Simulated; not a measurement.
# Which axis? Three views of La₅Ge₃

La₅Ge₃ (space group P6₃/mcm, No. 193); a = 8.934 Å and c = 6.740 Å. The picture shows the structure after relaxing cell and atoms with PBEsol.

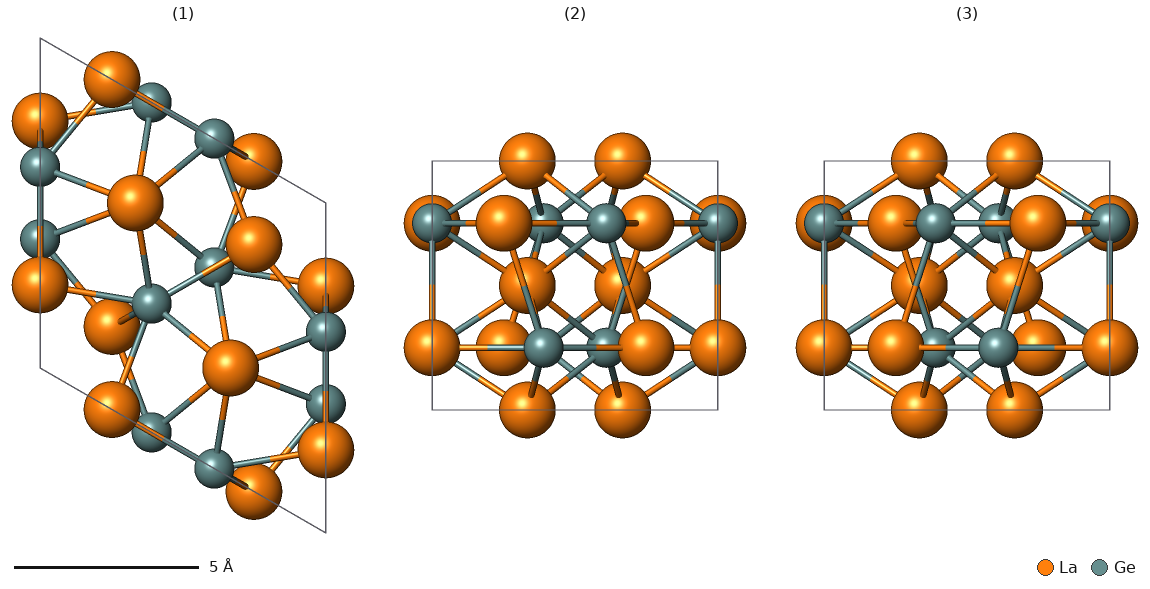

## Read from the plot

1. Which panel looks down c?

## Answers

1. Panel (1). Down c the outline of a hexagonal cell is a rhombus with angles of 60° and 120°, 8.93 Å on a side. The other two show rectangles of 7.74 by 6.74 Å, since a and b make an angle of 120° and so one of them is seen foreshortened.

Atoms that lie behind one another merge in such a view: the 26 balls drawn show at 18 places down a, 18 places down b and 22 places down c.

The structure is taken as given: this run doesn't tell whether it is the form that the compound takes at room conditions.

The run (cell relaxation, PBEsol, La5Ge3, 16 atoms, k-mesh 5×5×6, cutoff 420 eV) took 2.7 min on 4 threads of Arm Neoverse V2, shared host.
